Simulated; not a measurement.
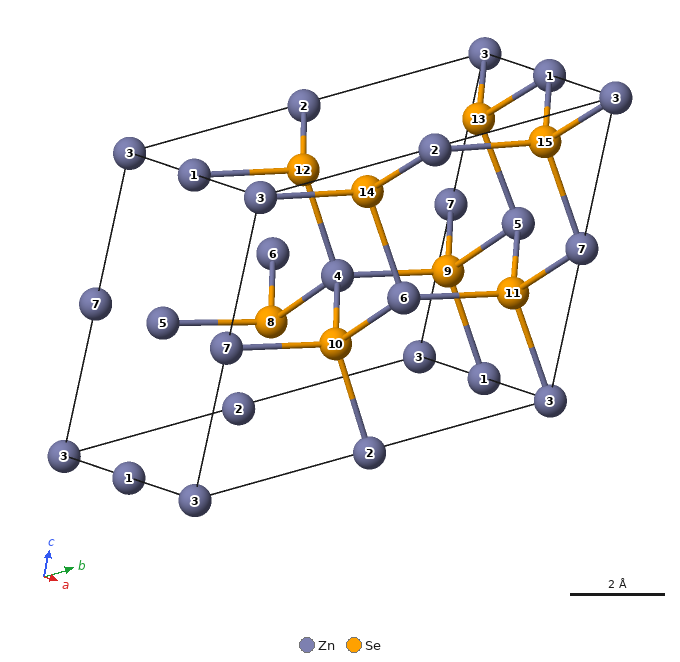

Fig. 1: The input geometry (ball-and-stick view of the cell of the calculation, seen slightly off an axis; atoms are numbered from 1 in the order of the input).

**Zn₇Se₈: single-point calculation (part 1 of 2)**

- system: Zn₇Se₈ (defect cell, 15 atoms in the cell)
- method: DFT, PBE, plane waves, PAW, spin-polarised

The structure derives from a Materials Project entry. Some settings of this run were made unusual or wrong on purpose. Figures and captions count atoms from 1; the log counts them from 0 in places.

## Input
```yaml
crystal:
  lattice:
    - [0.0, 5.7317610682, -5.7317610682]
    - [5.7317610682, 5.7317610682, 0.0]
    - [5.7317610682, 0.0, -5.7317610682]
  atoms:
    - { symbol: Zn, position: [0.4976771193, 0.0016758325, -0.0035183025] }
    - { symbol: Zn, position: [1.0075637987, 0.49193075, -0.0069384129] }
    - { symbol: Zn, position: [1.0040573632, 0.0014502587, -0.0034257132] }
    - { symbol: Zn, position: [0.4978784611, 0.495699121, 0.5027103051] }
    - { symbol: Zn, position: [0.4941759548, 0.0049929594, 0.5066109355] }
    - { symbol: Zn, position: [1.0037479655, 0.4956969584, 0.5026635042] }
    - { symbol: Zn, position: [1.00091102, -0.0015150695, 0.499735699] }
    - { symbol: Se, position: [0.3757901529, 0.3778799725, 0.3706271556], spin: 0.5 }
    - { symbol: Se, position: [0.3771519927, 0.8742332505, 0.37519855] }
    - { symbol: Se, position: [0.8764913236, 0.3748217474, 0.3722156509] }
    - { symbol: Se, position: [0.8733692966, 0.8741933243, 0.3752871781] }
    - { symbol: Se, position: [0.380384517, 0.373603603, 0.8746995789], spin: 0.5 }
    - { symbol: Se, position: [0.3759494447, 0.8686556971, 0.8793431985], spin: 0.5 }
    - { symbol: Se, position: [0.8715570468, 0.3734275191, 0.8747099915], spin: 0.5 }
    - { symbol: Se, position: [0.8763783796, 0.8711133932, 0.8759875819] }
  host:
    lattice:
      - [0.0, 2.8658805341, 2.8658805341]
      - [2.8658805341, 0.0, 2.8658805341]
      - [2.8658805341, 2.8658805341, 0.0]
    atoms:
      - { symbol: Zn, position: [0.0, 0.0, 0.0] }
      - { symbol: Se, position: [0.25, 0.25, 0.25] }
basis:
  ecutwfc: 420
  xc_grid: 2
kpoints:
  mp_grid: { grid: [2, 2, 2], shift: [0.0, 0.0, 0.0] }
hamiltonian:
  xc: pbe
scf:
  occupations: { method: gaussian, width: 0.01 }
  convergence: { dr2_threshold: 1.0e-16 }
  max_iter: 100
output:
  forces: true
  eigenvalues: true
magnetization:
  spin_polarized: true
```

Run as:
```bash
dft run input.yaml --threads 4 --pin off --max-ram 8192MiB --backend cpu --events-out ev --progress --plain --runs-dir out
```

## The program's output
```
Engine: dft, x86_64-unknown-linux-gnu
Pseudopotentials: kind: paw
Pseudopotential: Zn, paw, valence charge 12, recommended cutoff 420 eV (normal), Zn.paw
Pseudopotential: Se, paw, valence charge 16, recommended cutoff 420 eV (normal), Se.paw
Functional definition: PBE
  parameter kappa = 0.804
  parameter beta = 0.06672455060314922
  exchange = pbe_x(kappa = kappa, mu = beta*pi^2/3)
  correlation = pbe_c(beta = beta)
Crystal: 15 atoms, lattice volume = 376.612 Å³
Basis set: ecut = 420 eV, 7391 PW (Γ), exchange–correlation on 120×120×120 points (8 copies of the dense FFT grid, shifted against one another)
Bands: 129, of which v1, the nominal top of the filled ones, is band 106 counted from 1 (105 counted from 0)
Symmetry: 1 space group operations
Space group: P1 (ITA 1), of the structure as read, at distance tolerance 7.2e-5 Å
Magnetic group: BNS 1.1 (UNI 1), of the structure as read, at distance tolerance 7.2e-5 Å
k-points: 8
Non-local potential: Zn, projectors of the file, l = 0: 2, l = 1: 2, l = 2: 3, l = 3: 1
Non-local potential: Se, projectors of the file, l = 0: 2, l = 1: 2, l = 2: 3, l = 3: 1
PAW form: soft (Blöchl's): semilocal exchange-correlation on the pseudo side does not see the compensation charge
PAW one-centre angular grid: Zn, 590 points (default); XC on 64 Gauss nodes
PAW one-centre angular grid: Se, 590 points (default); XC on 64 Gauss nodes
Initial density: superposition of atomic densities (chi_scale 0.1, normalization cell, long waves kept (reshape's long-wave potential 0.11 eV rms))
Starting moments: Σ|m| = 2 μB on 4 of 15 sites
Initial wavefunctions: pseudopotential atomic-orbital guess
Functional: x = pbe(κ = 0.804, μ = 0.2195149727645171), c = pbe(β = 0.06672455060314922)
SCF iter   1: F=—  HF=-66996.537170 eV  |F-HF|=—  |Δ(HF+E_count)|=         —  Δρ=3.68e-2 (↑3.68e-2 ↓3.08e-2)  dr2=8.81e0  dr2_m=1.40e0  M=0.763 μB ∫|m|=0.817 μB  β_m=0.30  ethr=3.10e-3  ⟨swp⟩=6.0  Hψ=8095  notcnv=0  defer=23
preconditioner: auto → Resta (q_TF=auto, 2.479 Å⁻¹)  ε∞=4.4  [insulator: Δε(μ)=0.150 eV  Ē_g=11.852 eV  σ=0.010 eV  W_gap=0.57  n_scr=112 (ndim 8)  ℏωp=22.0 eV  f_vac=0.090  D(μ)=43.05/eV (n_scr^D=608)  ε∞_Penn≈4.4]
spin=Collinear: Resta preconditioning applied to the charge; magnetization (m = ρ↑ − ρ↓) channel mixes plain (no charge-response kernel on spin).
SCF iter   2: F=—  HF=-66994.575388 eV  |F-HF|=—  |Δ(HF+E_count)|=    1.96e0  Δρ=2.25e-2 (↑2.25e-2 ↓1.71e-2)  dr2=2.61e0  dr2_m=6.89e-1  M=0.750 μB ∫|m|=0.809 μB  β_m=0.30  ethr=3.10e-3  ⟨swp⟩=2.0  Hψ=3422  notcnv=0  defer=258
SCF iter   3: F=—  HF=-66993.805223 eV  |F-HF|=—  |Δ(HF+E_count)|=   7.70e-1  Δρ=1.27e-2 (↑1.27e-2 ↓9.05e-3)  dr2=2.86e-1  dr2_m=3.39e-1  M=0.750 μB ∫|m|=0.816 μB  β_m=0.30  ethr=1.23e-3  ⟨swp⟩=2.5  Hψ=2972  notcnv=0  defer=258
SCF iter   4: F=—  HF=-66993.724349 eV  |F-HF|=—  |Δ(HF+E_count)|=   8.09e-2  Δρ=7.84e-3 (↑7.84e-3 ↓6.56e-3)  dr2=7.41e-2  dr2_m=1.68e-1  M=0.750 μB ∫|m|=0.822 μB  β_m=0.30  ethr=1.35e-4  ⟨swp⟩=2.0  Hψ=3422  notcnv=0  defer=258
SCF iter   5: F=—  HF=-66993.751859 eV  |F-HF|=—  |Δ(HF+E_count)|=   2.75e-2  Δρ=5.13e-3 (↑5.13e-3 ↓4.92e-3)  dr2=2.55e-2  dr2_m=8.21e-2  M=0.750 μB ∫|m|=0.818 μB  β_m=0.30  ethr=3.49e-5  ⟨swp⟩=2.0  Hψ=2599  notcnv=0  defer=258
SCF iter   6: F=—  HF=-66993.757479 eV  |F-HF|=—  |Δ(HF+E_count)|=   5.62e-3  Δρ=3.66e-3 (↑3.44e-3 ↓3.66e-3)  dr2=1.08e-2  dr2_m=4.06e-2  M=0.750 μB ∫|m|=0.819 μB  β_m=0.30  ethr=1.20e-5  ⟨swp⟩=2.0  Hψ=2859  notcnv=0  defer=258
Mixer restart at iter 6: flushing history
spin-set hold released at iteration 6 (site moments contracting): the magnetisation degrees of freedom join the quasi-Newton model from the next iteration; the mixer history was flushed
SCF iter   7: F=—  HF=-66993.758199 eV  |F-HF|=—  |Δ(HF+E_count)|=   7.20e-4  Δρ=2.62e-3 (↑2.41e-3 ↓2.62e-3)  dr2=6.33e-3  dr2_m=2.00e-2  M=0.750 μB ∫|m|=0.821 μB  β_m=0.63  ethr=5.11e-6  ⟨swp⟩=2.0  Hψ=1925  notcnv=0  defer=258
SCF iter   8: F=—  HF=-66993.767344 eV  |F-HF|=—  |Δ(HF+E_count)|=   9.14e-3  Δρ=2.04e-3 (↑2.04e-3 ↓6.85e-4)  dr2=6.30e-2  dr2_m=2.31e-3  M=0.751 μB ∫|m|=0.833 μB  β_m=0.47  ethr=2.99e-6  ⟨swp⟩=2.9  Hψ=3394  notcnv=0  defer=258
SCF iter   9: F=—  HF=-66993.760702 eV  |F-HF|=—  |Δ(HF+E_count)|=   6.64e-3  Δρ=3.98e-4 (↑3.98e-4 ↓1.37e-4)  dr2=1.70e-3  dr2_m=1.20e-4  M=0.750 μB ∫|m|=0.826 μB  β_m=0.61  ethr=2.99e-6  ⟨swp⟩=2.0  Hψ=3656  notcnv=0  defer=258
SCF iter  10: F=—  HF=-66993.760956 eV  |F-HF|=—  |Δ(HF+E_count)|=   2.54e-4  Δρ=1.48e-4 (↑1.48e-4 ↓8.51e-5)  dr2=3.58e-4  dr2_m=1.27e-5  M=0.750 μB ∫|m|=0.827 μB  β_m=0.67  ethr=8.00e-7  ⟨swp⟩=1.6  Hψ=2115  notcnv=0  defer=258
SCF iter  11: F=—  HF=-66993.761124 eV  |F-HF|=—  |Δ(HF+E_count)|=   1.68e-4  Δρ=2.45e-4 (↑2.45e-4 ↓5.74e-5)  dr2=7.44e-4  dr2_m=4.07e-5  M=0.750 μB ∫|m|=0.827 μB  β_m=0.54  ethr=1.69e-7  ⟨swp⟩=2.0  Hψ=2649  notcnv=0  defer=258
SCF iter  12: F=—  HF=-66993.761145 eV  |F-HF|=—  |Δ(HF+E_count)|=   2.12e-5  Δρ=5.04e-5 (↑5.04e-5 ↓3.01e-5)  dr2=3.18e-5  dr2_m=1.79e-6  M=0.750 μB ∫|m|=0.828 μB  β_m=0.56  ethr=1.69e-7  ⟨swp⟩=1.9  Hψ=1968  notcnv=0  defer=258
SCF iter  13: F=—  HF=-66993.761209 eV  |F-HF|=—  |Δ(HF+E_count)|=   6.34e-5  Δρ=3.35e-5 (↑3.35e-5 ↓1.52e-5)  dr2=1.20e-5  dr2_m=9.26e-7  M=0.750 μB ∫|m|=0.828 μB  β_m=0.58  ethr=1.50e-8  ⟨swp⟩=2.0  Hψ=2812  notcnv=0  defer=258
SCF iter  14: F=—  HF=-66993.761165 eV  |F-HF|=—  |Δ(HF+E_count)|=   4.36e-5  Δρ=3.35e-5 (↑3.35e-5 ↓8.03e-6)  dr2=1.04e-5  dr2_m=9.96e-7  M=0.750 μB ∫|m|=0.828 μB  β_m=0.61  ethr=5.65e-9  ⟨swp⟩=2.0  Hψ=2759  notcnv=0  defer=258
SCF iter  15: F=—  HF=-66993.761167 eV  |F-HF|=—  |Δ(HF+E_count)|=   1.94e-6  Δρ=1.52e-5 (↑1.52e-5 ↓1.00e-5)  dr2=3.29e-6  dr2_m=1.22e-7  M=0.750 μB ∫|m|=0.828 μB  β_m=0.55  ethr=4.91e-9  ⟨swp⟩=2.0  Hψ=2453  notcnv=0  defer=258
SCF iter  16: F=—  HF=-66993.761167 eV  |F-HF|=—  |Δ(HF+E_count)|=   5.32e-8  Δρ=7.29e-6 (↑7.29e-6 ↓3.08e-6)  dr2=2.85e-7  dr2_m=7.28e-8  M=0.750 μB ∫|m|=0.828 μB  β_m=0.61  ethr=1.55e-9  ⟨swp⟩=2.0  Hψ=2680  notcnv=0  defer=258
SCF iter  17: F=—  HF=-66993.761167 eV  |F-HF|=—  |Δ(HF+E_count)|=   9.90e-8  Δρ=8.43e-6 (↑8.43e-6 ↓1.31e-6)  dr2=5.05e-7  dr2_m=7.59e-8  M=0.750 μB ∫|m|=0.828 μB  β_m=0.61  ethr=1.34e-10  ⟨swp⟩=2.0  Hψ=2958  notcnv=0  defer=258
SCF iter  18: F=—  HF=-66993.761167 eV  |F-HF|=—  |Δ(HF+E_count)|=   1.86e-8  Δρ=4.17e-6 (↑4.17e-6 ↓1.70e-6)  dr2=1.42e-7  dr2_m=1.85e-8  M=0.750 μB ∫|m|=0.828 μB  β_m=0.69  ethr=1.34e-10  ⟨swp⟩=2.0  Hψ=2557  notcnv=0  defer=258
SCF iter  19: F=—  HF=-66993.761167 eV  |F-HF|=—  |Δ(HF+E_count)|=   2.84e-8  Δρ=5.11e-6 (↑5.11e-6 ↓6.07e-7)  dr2=2.09e-7  dr2_m=2.58e-8  M=0.750 μB ∫|m|=0.828 μB  β_m=0.72  ethr=6.71e-11  ⟨swp⟩=2.0  Hψ=2417  notcnv=0  defer=258
SCF iter  20: F=—  HF=-66993.761167 eV  |F-HF|=—  |Δ(HF+E_count)|=   3.00e-9  Δρ=1.35e-6 (↑1.35e-6 ↓5.33e-7)  dr2=2.06e-8  dr2_m=1.40e-9  M=0.750 μB ∫|m|=0.828 μB  β_m=0.66  ethr=6.71e-11  ⟨swp⟩=2.0  Hψ=2739  notcnv=0  defer=258
SCF iter  21: F=—  HF=-66993.761167 eV  |F-HF|=—  |Δ(HF+E_count)|=   2.39e-9  Δρ=1.45e-6 (↑1.45e-6 ↓2.84e-7)  dr2=1.75e-8  dr2_m=2.02e-9  M=0.750 μB ∫|m|=0.828 μB  β_m=0.70  ethr=9.74e-12  ⟨swp⟩=2.0  Hψ=2555  notcnv=0  defer=258
SCF iter  22: F=—  HF=-66993.761167 eV  |F-HF|=—  |Δ(HF+E_count)|=   1.16e-9  Δρ=3.92e-7 (↑3.92e-7 ↓2.71e-7)  dr2=1.84e-9  dr2_m=7.84e-11  M=0.750 μB ∫|m|=0.828 μB  β_m=0.74  ethr=8.28e-12  ⟨swp⟩=2.0  Hψ=2538  notcnv=0  defer=258
SCF iter  23: F=—  HF=-66993.761167 eV  |F-HF|=—  |Δ(HF+E_count)|=   1.03e-9  Δρ=3.47e-7 (↑3.47e-7 ↓1.70e-7)  dr2=1.47e-9  dr2_m=6.47e-11  M=0.750 μB ∫|m|=0.828 μB  β_m=0.60  ethr=8.67e-13 (applied; sched 1.00e-12)  ⟨swp⟩=2.0  Hψ=2799  notcnv=0  defer=258
SCF iter  24: F=—  HF=-66993.761167 eV  |F-HF|=—  |Δ(HF+E_count)|=  1.16e-10  Δρ=1.72e-7 (↑1.72e-7 ↓7.41e-8)  dr2=3.50e-10  dr2_m=2.24e-11  M=0.750 μB ∫|m|=0.828 μB  β_m=0.68  ethr=6.95e-13 (applied; sched 1.00e-12)  ⟨swp⟩=2.0  Hψ=2722  notcnv=0  defer=258
SCF iter  25: F=—  HF=-66993.761167 eV  |F-HF|=—  |Δ(HF+E_count)|=  1.60e-10  Δρ=1.83e-7 (↑1.83e-7 ↓3.13e-8)  dr2=3.27e-10  dr2_m=2.91e-11  M=0.750 μB ∫|m|=0.828 μB  β_m=0.69  ethr=1.65e-13 (applied; sched 1.00e-12)  ⟨swp⟩=2.0  Hψ=3048  notcnv=0  defer=258
SCF iter  26: F=—  HF=-66993.761167 eV  |F-HF|=—  |Δ(HF+E_count)|=  4.37e-11  Δρ=1.05e-7 (↑1.05e-7 ↓1.72e-8)  dr2=1.08e-10  dr2_m=9.19e-12  M=0.750 μB ∫|m|=0.828 μB  β_m=0.63  ethr=1.54e-13 (applied; sched 1.00e-12)  ⟨swp⟩=1.8  Hψ=2293  notcnv=0  defer=258
SCF iter  27: F=—  HF=-66993.761167 eV  |F-HF|=—  |Δ(HF+E_count)|=  2.91e-11  Δρ=3.74e-8 (↑3.74e-8 ↓8.95e-9)  dr2=1.53e-11  dr2_m=1.11e-12  M=0.750 μB ∫|m|=0.828 μB  β_m=0.52  ethr=5.08e-14 (applied; sched 1.00e-12)  ⟨swp⟩=2.0  Hψ=2739  notcnv=0  defer=258
SCF iter  28: F=—  HF=-66993.761167 eV  |F-HF|=—  |Δ(HF+E_count)|=  1.46e-11  Δρ=1.29e-8 (↑1.29e-8 ↓5.50e-9)  dr2=1.66e-12  dr2_m=1.25e-13  M=0.750 μB ∫|m|=0.828 μB  β_m=0.48  ethr=7.23e-15 (applied; sched 1.00e-12)  ⟨swp⟩=2.0  Hψ=2358  notcnv=0  defer=258
SCF iter  29: F=—  HF=-66993.761167 eV  |F-HF|=—  |Δ(HF+E_count)|=    0.00e0  Δρ=6.60e-9 (↑6.60e-9 ↓1.98e-9)  dr2=3.18e-13  dr2_m=4.85e-14  M=0.750 μB ∫|m|=0.828 μB  β_m=0.66  ethr=7.84e-16 (applied; sched 1.00e-12)  ⟨swp⟩=2.0  Hψ=2750  notcnv=0  defer=258
SCF iter  30: F=—  HF=-66993.761167 eV  |F-HF|=—  |Δ(HF+E_count)|=    0.00e0  Δρ=4.04e-9 (↑4.04e-9 ↓1.18e-9)  dr2=1.13e-13  dr2_m=1.73e-14  M=0.750 μB ∫|m|=0.828 μB  β_m=0.73  ethr=1.50e-16 (applied; sched 1.00e-12)  ⟨swp⟩=2.0  Hψ=2616  notcnv=0  defer=258
SCF iter  31: F=—  HF=-66993.761167 eV  |F-HF|=—  |Δ(HF+E_count)|=    0.00e0  Δρ=3.40e-9 (↑3.40e-9 ↓1.32e-9)  dr2=1.84e-13  dr2_m=5.85e-15  M=0.750 μB ∫|m|=0.828 μB  β_m=0.55  ethr=5.34e-17 (applied; sched 1.00e-12)  ⟨swp⟩=2.0  Hψ=3464  notcnv=0  defer=258
SCF iter  32: F=—  HF=-66993.761167 eV  |F-HF|=—  |Δ(HF+E_count)|=    0.00e0  Δρ=2.12e-9 (↑2.12e-9 ↓4.35e-10)  dr2=3.34e-14  dr2_m=4.54e-15  M=0.750 μB ∫|m|=0.828 μB  β_m=0.46  ethr=8.68e-17 (applied; sched 1.00e-12)  ⟨swp⟩=2.0  Hψ=1957  notcnv=0  defer=258
SCF iter  33: F=—  HF=-66993.761167 eV  |F-HF|=—  |Δ(HF+E_count)|=  1.46e-11  Δρ=1.32e-9 (↑1.32e-9 ↓2.87e-10)  dr2=1.16e-14  dr2_m=1.92e-15  M=0.750 μB ∫|m|=0.828 μB  β_m=0.73  ethr=1.57e-17 (applied; sched 1.00e-12)  ⟨swp⟩=1.5  Hψ=2294  notcnv=0  defer=258
SCF iter  34: F=—  HF=-66993.761167 eV  |F-HF|=—  |Δ(HF+E_count)|=  1.46e-11  Δρ=7.50e-10 (↑7.50e-10 ↓2.75e-10)  dr2=7.24e-15  dr2_m=3.70e-16  M=0.750 μB ∫|m|=0.828 μB  β_m=0.61  ethr=5.47e-18 (applied; sched 1.00e-12)  ⟨swp⟩=2.0  Hψ=2839  notcnv=0  defer=258
SCF iter  35: F=—  HF=-66993.761167 eV  |F-HF|=—  |Δ(HF+E_count)|=    0.00e0  Δρ=4.96e-10 (↑4.96e-10 ↓1.01e-10)  dr2=1.91e-15  dr2_m=2.45e-16  M=0.750 μB ∫|m|=0.828 μB  β_m=0.70  ethr=3.42e-18 (applied; sched 1.00e-12)  ⟨swp⟩=2.0  Hψ=2527  notcnv=0  defer=258
SCF iter  36: F=—  HF=-66993.761167 eV  |F-HF|=—  |Δ(HF+E_count)|=    0.00e0  Δρ=2.53e-10 (↑2.53e-10 ↓4.75e-11)  dr2=5.83e-16  dr2_m=5.74e-17  M=0.750 μB ∫|m|=0.828 μB  β_m=0.63  ethr=9.19e-19 (applied; sched 1.00e-12)  ⟨swp⟩=2.0  Hψ=2728  notcnv=0  defer=258
SCF iter  37: F=—  HF=-66993.761167 eV  |F-HF|=—  |Δ(HF+E_count)|=    0.00e0  Δρ=1.18e-10 (↑1.18e-10 ↓3.23e-11)  dr2=1.16e-16  dr2_m=1.29e-17  M=0.750 μB ∫|m|=0.828 μB  β_m=0.82  ethr=9.19e-19 (applied; sched 1.00e-12)  ⟨swp⟩=1.2  Hψ=1826  notcnv=0  defer=258
SCF iter  38: F=-66993.761167 eV  HF=-66993.761167 eV  |F-HF|=0.00e0  |Δ(HF+E_count)|=    0.00e0  Δρ=6.53e-11 (↑6.53e-11 ↓3.11e-11)  dr2=3.92e-17  dr2_m=3.09e-18  M=0.750 μB ∫|m|=0.828 μB  ethr=1.00e-12  ⟨swp⟩=8.5  Hψ=6379  notcnv=0
SCF 1 converged in 38 iterations: F = -66993.761167 eV  dr2 = 3.92e-17
  greatest PAW one-centre occupation: 1.000 electrons in one spin orbital (limit 2), on the Se atom at site 12 (counted from 0), in its partial waves of l = 2
```

Run time: the run behind this (15 atoms in its input) needed 92 s on 4 threads of AMD EPYC (Zen 3), with a peak memory of 1.6 GiB. The machine was shared, so the time is rough. The program was a development build.
